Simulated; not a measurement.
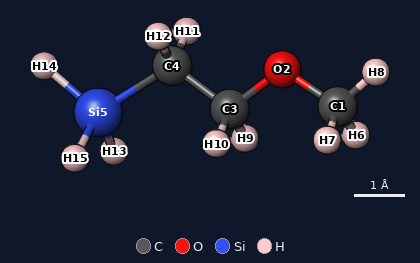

Fig. 1: The structure as given in the input (ball-and-stick view, seen at a tilt; atoms are numbered from 1 in the order of the input).

**Molecular dynamics of C$_{3}$H$_{10}$OSi (part 1 of 2)**

- system: C$_{3}$H$_{10}$OSi
- method: RKS BLYP-d3bj/def2-SVP

The geometry comes from this level: PBE0-D4/def2-TZVP. Figures and captions count atoms from 1; the log counts them from 0 in places.

### Input
```yaml
crystal:
  periodic: [false, false, false]
  atoms:
    - {symbol: C, position_ang: [-1.874078, 0.704505, 1.749886]}
    - {symbol: O, position_ang: [-1.306122, -0.276945, 0.928839]}
    - {symbol: C, position_ang: [-0.185502, 0.198165, 0.225647]}
    - {symbol: C, position_ang: [0.368926, -0.911978, -0.634800]}
    - {symbol: Si, position_ang: [1.875032, -0.413950, -1.637961]}
    - {symbol: H, position_ang: [-2.216872, 1.570985, 1.166521]}
    - {symbol: H, position_ang: [-1.161221, 1.060217, 2.507460]}
    - {symbol: H, position_ang: [-2.731057, 0.257707, 2.254338]}
    - {symbol: H, position_ang: [-0.473731, 1.062385, -0.394657]}
    - {symbol: H, position_ang: [0.577055, 0.555077, 0.936858]}
    - {symbol: H, position_ang: [-0.408108, -1.262752, -1.321907]}
    - {symbol: H, position_ang: [0.636440, -1.764549, -0.001967]}
    - {symbol: H, position_ang: [1.547370, 0.712250, -2.554755]}
    - {symbol: H, position_ang: [2.348113, -1.565607, -2.450383]}
    - {symbol: H, position_ang: [2.981755, 0.023895, -0.743719]}
basis:
  gaussian: {orbitals: def2-SVP}
hamiltonian: {xc: {name: BLYP}, dispersion: d3bj}
md: {timestep: 0.5 fs, n_steps: 30, ensemble: nvt_langevin, temperature: 500, initial_velocities: maxwell_boltzmann, friction: 0.01, seed: 890}
```

Hardware: 4 threads of Arm Neoverse V2, 23 GiB of memory available, shared host.

Command:
```bash
dft run in.yaml --threads 4 --pin off --events-out ev --progress --plain --max-ram 10444MiB
```

### What the program printed
```
Functional definition: BLYP
  name "BLYP"
  cite "Becke, Phys. Rev. A 38, 3098 (1988) doi:10.1103/PhysRevA.38.3098"
  cite "Lee, Yang & Parr, Phys. Rev. B 37, 785 (1988) doi:10.1103/PhysRevB.37.785"
  parameter beta = 0.0042
  parameter a = 0.04918
  parameter b = 0.132
  parameter c = 0.2533
  parameter d = 0.349
  exchange = b88_x(beta = beta)
  correlation = lyp_c(a = a, b = b, c = c, d = d)
1393 factors; their error is unknown
mean field evaluation 1: about -13177.4171 eV, gradient 6.7e1 eV
mean field evaluation 2: about -13157.1442 eV, gradient 1.1e2 eV
mean field evaluation 4: about -13188.7852 eV, gradient 9.7e0 eV
mean field evaluation 8: about -13188.8771 eV, gradient 2.4e-1 eV
mean field evaluation 16: about -13188.8772 eV, gradient 6.1e-5 eV
mean field -13188.87724081 eV, -484.6822988577 hartree, gradient 6.1e-5 eV, S^2 0.000000; 0 other end points of the search recorded, 0 dependent functions left out
the calculation of the forces begins
reference -13188.87761749 eV, -484.6823127004 hartree; 25, 25 occupied and 99, 99 virtual orbitals, 1393 factors
md step     0: t =     0.00 fs  T =   466.7 K  F+E_penalty+E_count = -13189.47972433 eV  E_kin = 0.904820 eV  (26 SCF iters)
these checks for a lower state are left out or cut short: starts, cluster_reference, orbital_swaps, neighbouring_geometries, increment
1393 factors; their error is unknown
mean field -13188.84792597 eV, -484.6812215573 hartree, gradient 1.4e-5 eV, S^2 0.000000; 0 other end points of the search recorded, 0 dependent functions left out
the calculation of the forces begins
reference -13188.84830213 eV, -484.6812353808 hartree; 25, 25 occupied and 99, 99 virtual orbitals, 1393 factors
md step     1: t =     0.50 fs  T =   460.0 K  F+E_penalty+E_count = -13189.45084330 eV  E_kin = 0.891983 eV  (30 SCF iters)
[... from here on the SCF iterations and repeated set-up lines of each step are left out, up to the last step ...]
md step     2: t =     1.00 fs  T =   459.1 K  F+E_penalty+E_count = -13189.39327903 eV  E_kin = 0.890189 eV  (30 SCF iters)
md step     3: t =     1.50 fs  T =   408.3 K  F+E_penalty+E_count = -13189.32104973 eV  E_kin = 0.791730 eV  (29 SCF iters)
md step     4: t =     2.00 fs  T =   362.0 K  F+E_penalty+E_count = -13189.25198578 eV  E_kin = 0.701887 eV  (30 SCF iters)
md step     5: t =     2.50 fs  T =   338.5 K  F+E_penalty+E_count = -13189.20107208 eV  E_kin = 0.656285 eV  (30 SCF iters)
md step     6: t =     3.00 fs  T =   303.6 K  F+E_penalty+E_count = -13189.17352225 eV  E_kin = 0.588714 eV  (32 SCF iters)
md step     7: t =     3.50 fs  T =   283.8 K  F+E_penalty+E_count = -13189.16145854 eV  E_kin = 0.550303 eV  (32 SCF iters)
md step     8: t =     4.00 fs  T =   292.4 K  F+E_penalty+E_count = -13189.14897854 eV  E_kin = 0.566977 eV  (30 SCF iters)
md step     9: t =     4.50 fs  T =   281.4 K  F+E_penalty+E_count = -13189.12622068 eV  E_kin = 0.545690 eV  (30 SCF iters)
md step    10: t =     5.00 fs  T =   271.7 K  F+E_penalty+E_count = -13189.09207431 eV  E_kin = 0.526740 eV  (30 SCF iters)
md step    11: t =     5.50 fs  T =   243.7 K  F+E_penalty+E_count = -13189.05067752 eV  E_kin = 0.472580 eV  (31 SCF iters)
md step    12: t =     6.00 fs  T =   224.4 K  F+E_penalty+E_count = -13189.01213696 eV  E_kin = 0.435161 eV  (31 SCF iters)
md step    13: t =     6.50 fs  T =   199.7 K  F+E_penalty+E_count = -13188.98029757 eV  E_kin = 0.387183 eV  (32 SCF iters)
md step    14: t =     7.00 fs  T =   194.5 K  F+E_penalty+E_count = -13188.96143728 eV  E_kin = 0.377030 eV  (32 SCF iters)
md step    15: t =     7.50 fs  T =   202.2 K  F+E_penalty+E_count = -13188.96121830 eV  E_kin = 0.392039 eV  (32 SCF iters)
md step    16: t =     8.00 fs  T =   235.6 K  F+E_penalty+E_count = -13188.97778623 eV  E_kin = 0.456848 eV  (32 SCF iters)
md step    17: t =     8.50 fs  T =   267.5 K  F+E_penalty+E_count = -13189.00791609 eV  E_kin = 0.518698 eV  (28 SCF iters)
md step    18: t =     9.00 fs  T =   274.9 K  F+E_penalty+E_count = -13189.04460350 eV  E_kin = 0.532937 eV  (31 SCF iters)
md step    19: t =     9.50 fs  T =   310.0 K  F+E_penalty+E_count = -13189.08431541 eV  E_kin = 0.601046 eV  (31 SCF iters)
md step    20: t =    10.00 fs  T =   320.1 K  F+E_penalty+E_count = -13189.12546603 eV  E_kin = 0.620682 eV  (31 SCF iters)
md step    21: t =    10.50 fs  T =   348.7 K  F+E_penalty+E_count = -13189.15857584 eV  E_kin = 0.676185 eV  (30 SCF iters)
md step    22: t =    11.00 fs  T =   350.6 K  F+E_penalty+E_count = -13189.18182977 eV  E_kin = 0.679848 eV  (31 SCF iters)
md step    23: t =    11.50 fs  T =   359.0 K  F+E_penalty+E_count = -13189.19320759 eV  E_kin = 0.696033 eV  (30 SCF iters)
md step    24: t =    12.00 fs  T =   358.5 K  F+E_penalty+E_count = -13189.18643162 eV  E_kin = 0.695121 eV  (30 SCF iters)
md step    25: t =    12.50 fs  T =   349.2 K  F+E_penalty+E_count = -13189.16875494 eV  E_kin = 0.677103 eV  (30 SCF iters)
md step    26: t =    13.00 fs  T =   339.7 K  F+E_penalty+E_count = -13189.14968487 eV  E_kin = 0.658620 eV  (31 SCF iters)
md step    27: t =    13.50 fs  T =   350.0 K  F+E_penalty+E_count = -13189.13500648 eV  E_kin = 0.678604 eV  (31 SCF iters)
md step    28: t =    14.00 fs  T =   338.9 K  F+E_penalty+E_count = -13189.12686386 eV  E_kin = 0.657154 eV  (31 SCF iters)
md step    29: t =    14.50 fs  T =   350.2 K  F+E_penalty+E_count = -13189.11951807 eV  E_kin = 0.679026 eV  (31 SCF iters)
these checks for a lower state are left out or cut short: starts, cluster_reference, orbital_swaps, neighbouring_geometries, increment
1393 factors; their error is unknown
mean field -13188.50201799 eV, -484.6685096735 hartree, gradient 1.3e-5 eV, S^2 0.000000; 0 other end points of the search recorded, 0 dependent functions left out
the calculation of the forces begins
reference -13188.50239361 eV, -484.6685234773 hartree; 25, 25 occupied and 99, 99 virtual orbitals, 1393 factors
1393 factors; their error is unknown
mean field evaluation 256: about -13188.5823 eV, gradient 3.3e-2 eV
mean field -13188.50201799 eV, -484.6685096735 hartree, gradient 1.5e-5 eV, S^2 0.000000; 1 other end points of the search recorded, 0 dependent functions left out
the calculation of the forces begins
reference -13188.50239361 eV, -484.6685234773 hartree; 25, 25 occupied and 99, 99 virtual orbitals, 1393 factors
md step    30: t =    15.00 fs  T =   340.2 K  F+E_penalty+E_count = -13189.10905762 eV  E_kin = 0.659651 eV  (29 SCF iters)
```

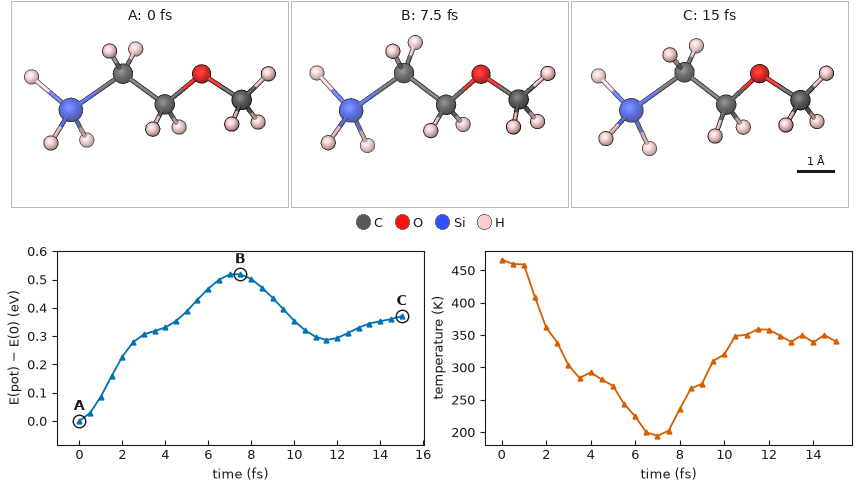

Fig. 2: Frames of the molecular dynamics (ball-and-stick, seen at a tilt) above the curves, on which the letters mark them. The trajectory kept here has 31 frames over 15 fs. The temperature starts at 467 K, ranges from 194 to 467 K and averages 318 K over the second half. The potential energy ends 0.371 eV above its first value. After an unweighted best fit of the last frame on the first, the root-mean-square displacement is 0.17 Å, and H13 has moved furthest (0.33 Å).

```
Total energy: -13189.10943324 eV, -484.6908317720 hartree
Atom 0 at    -1.831132     0.603487     1.806924 Å, force    -0.155795     0.180931    -1.613575 eV/Å
Atom 1 at    -1.257427    -0.361337     0.935745 Å, force    -0.816695     0.080243     0.310960 eV/Å
Atom 2 at    -0.250710     0.215656     0.156717 Å, force     1.170758     0.019698     1.656357 eV/Å
Atom 3 at     0.297802    -0.920064    -0.670673 Å, force     1.772450     0.042246     0.608290 eV/Å
Atom 4 at     1.856711    -0.359308    -1.614117 Å, force    -0.242666     0.315210    -0.075103 eV/Å
Atom 5 at    -2.211819     1.492727     1.175453 Å, force     0.230641    -0.567888     0.850233 eV/Å
Atom 6 at    -1.011558     0.918319     2.460625 Å, force    -0.052856     0.596262     0.855207 eV/Å
Atom 7 at    -2.672150     0.107609     2.301559 Å, force    -0.203921     0.082009     0.492797 eV/Å
Atom 8 at    -0.603208     1.112561    -0.350011 Å, force    -0.576955     0.398514    -1.112804 eV/Å
Atom 9 at     0.552799     0.734746     0.844384 Å, force    -0.474798    -0.945790    -0.565884 eV/Å
Atom 10 at    -0.476840    -1.304777    -1.354283 Å, force    -0.006328    -0.311775     0.031148 eV/Å
Atom 11 at     0.699541    -1.711452     0.073344 Å, force    -0.878408     0.585841    -0.979607 eV/Å
Atom 12 at     1.609309     0.982804    -2.246619 Å, force    -0.030913    -0.063324    -0.162278 eV/Å
Atom 13 at     2.096664    -1.398007    -2.636449 Å, force     0.349873    -0.175855    -0.360419 eV/Å
Atom 14 at     3.058361    -0.132804    -0.738004 Å, force    -0.084387    -0.236323     0.064678 eV/Å
Dipole moment:    -0.079254     0.139560     0.109677 e Å
```

### Trajectory as extended XYZ (Å, eV, eV/Å), 14 of the 31 frames kept, from step=0 to step=30
```
15
Properties=species:S:1:pos:R:3:forces:R:3 step=0 time_fs=0.0 energy=-13189.47972 temperature=466.7
C    -1.8741    0.7045    1.7499   -0.0212  -0.1829  -0.0525
O    -1.3061   -0.2769    0.9288   -0.2578  -0.5700  -0.0138
C    -0.1855    0.1982    0.2256   -0.0616  -0.1645  -0.0138
C     0.3689   -0.9120   -0.6348    0.1701   0.1016  -0.0958
Si    1.8750   -0.4139   -1.6380    0.2106   0.0168  -0.1600
H    -2.2169    1.5710    1.1665   -0.2028   0.5272  -0.2418
H    -1.1612    1.0602    2.5075    0.3347   0.2673   0.4405
H    -2.7311    0.2577    2.2543   -0.4710  -0.1856   0.3005
H    -0.4737    1.0624   -0.3947   -0.0756   0.4790  -0.3237
H     0.5771    0.5551    0.9369    0.4297   0.2355   0.3164
H    -0.4081   -1.2628   -1.3219   -0.3762  -0.1806  -0.3118
H     0.6364   -1.7645   -0.0020    0.1071  -0.4130   0.2990
H     1.5474    0.7123   -2.5548   -0.0536   0.1861  -0.1508
H     2.3481   -1.5656   -2.4504    0.0854  -0.1898  -0.1396
H     2.9818    0.0239   -0.7437    0.1823   0.0728   0.1473
15
Properties=species:S:1:pos:R:3:forces:R:3 step=2 time_fs=1.0 energy=-13189.39328 temperature=459.1
C    -1.8594    0.6907    1.7456   -1.2255   0.4006  -0.6219
O    -1.3023   -0.2798    0.9306   -0.0157  -0.7850  -0.0747
C    -0.1941    0.2048    0.2243    0.8609  -1.1196   0.6212
C     0.3631   -0.9080   -0.6391    0.6766  -0.4032   0.8113
Si    1.8741   -0.4091   -1.6348    0.1738   0.2213  -0.2439
H    -2.2231    1.5747    1.1595    0.0115   0.0363   0.0288
H    -1.1856    1.0614    2.4972    0.9714   0.4571   0.9828
H    -2.7233    0.2479    2.2400   -0.5152  -0.2025   0.3530
H    -0.4927    1.0238   -0.3935   -0.3407   1.4566  -0.8775
H     0.6044    0.5563    0.9320   -0.1105   0.1478  -0.0557
H    -0.3990   -1.2862   -1.3032   -0.7927  -0.2295  -0.7242
H     0.6132   -1.7815    0.0170    0.0799   0.2400  -0.1322
H     1.5482    0.7427   -2.5479   -0.0009  -0.0305   0.0208
H     2.3133   -1.5601   -2.4654    0.1479  -0.1767  -0.1420
H     2.9896    0.0282   -0.7375    0.0792  -0.0128   0.0542
15
Properties=species:S:1:pos:R:3:forces:R:3 step=5 time_fs=2.5 energy=-13189.20107 temperature=338.5
C    -1.8404    0.6692    1.7402   -2.3574   1.4520  -0.5540
O    -1.2984   -0.2844    0.9336    0.3761  -1.0983  -0.2038
C    -0.2057    0.2109    0.2239    1.7430  -1.6683   0.7680
C     0.3542   -0.9055   -0.6444    0.8457  -1.0742   1.4616
Si    1.8727   -0.4015   -1.6314    0.1526   0.5082  -0.2884
H    -2.2329    1.5803    1.1548    0.2821  -0.5502   0.2921
H    -1.2036    1.0755    2.4989    1.2320   0.3985   1.0760
H    -2.7143    0.2346    2.2281   -0.4828  -0.2044   0.3756
H    -0.5284    0.9864   -0.4168   -0.4177   1.9439  -1.0066
H     0.6411    0.5567    0.9261   -0.8183   0.0889  -0.4992
H    -0.4000   -1.3305   -1.2890   -0.8342  -0.0678  -0.8110
H     0.5867   -1.8032    0.0412    0.1047   0.9074  -0.5853
H     1.5519    0.7908   -2.5353    0.0627  -0.3336   0.2396
H     2.2626   -1.5507   -2.4874    0.2347  -0.1522  -0.1475
H     3.0053    0.0327   -0.7259   -0.1233  -0.1500  -0.1171
```

The run behind this (15 atoms in its input) needed 36 s of wall time on 4 threads of Arm Neoverse V2. The machine was shared, and the program was a development build.
